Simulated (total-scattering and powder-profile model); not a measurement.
# Peak widths in the powder pattern of SrHgGeSe₄: size and strain

SrHgGeSe₄ (space group Ama2, No. 40), a = 10.838 Å, b = 10.746 Å and c = 6.638 Å. The lines were simulated for Cu Kα₁ radiation with everything equal but the crystallites: large ones, ones of 8 nm and 5 nm, and ones with a microstrain of 0.1 %. The left panel shows the shape that the simulation gives one line, without its neighbours; the right one shows the widths of all lines.

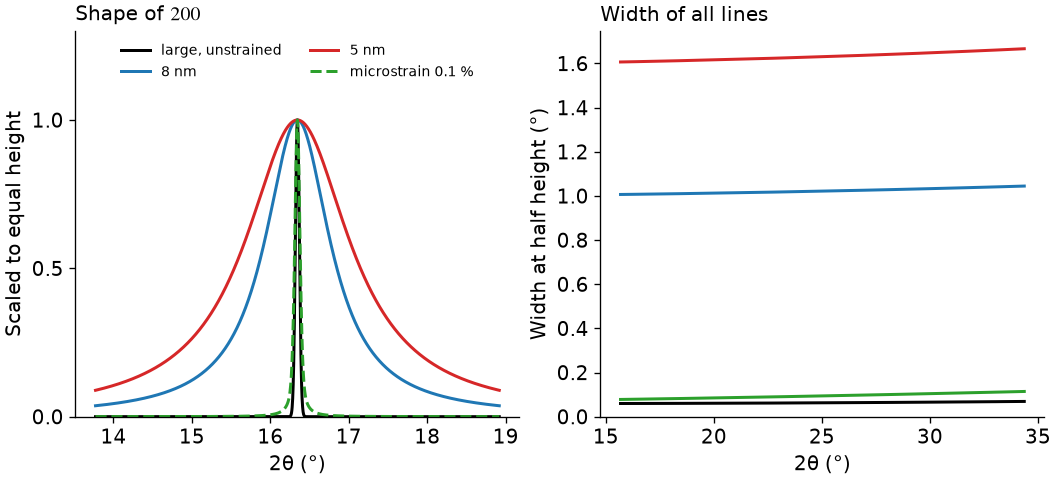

(200) at 16.3° is 0.060° wide for large, unstrained crystallites, which is the instrument's share, and 1.608° for crystallites of 5 nm. Scherrer's formula D = 0.9λ/(β cos θ), with the difference of 1.548° as β, gives 5.2 nm, close to the 5 nm put in. Microstrain, a spread of the lattice constants, broadens lines by 4ε tan θ and so acts most at high angles (0.078° to 0.114° wide over this range at 0.1 %), while the size broadens them by 1/cos θ, nearly evenly at low angles. That difference tells the two apart.
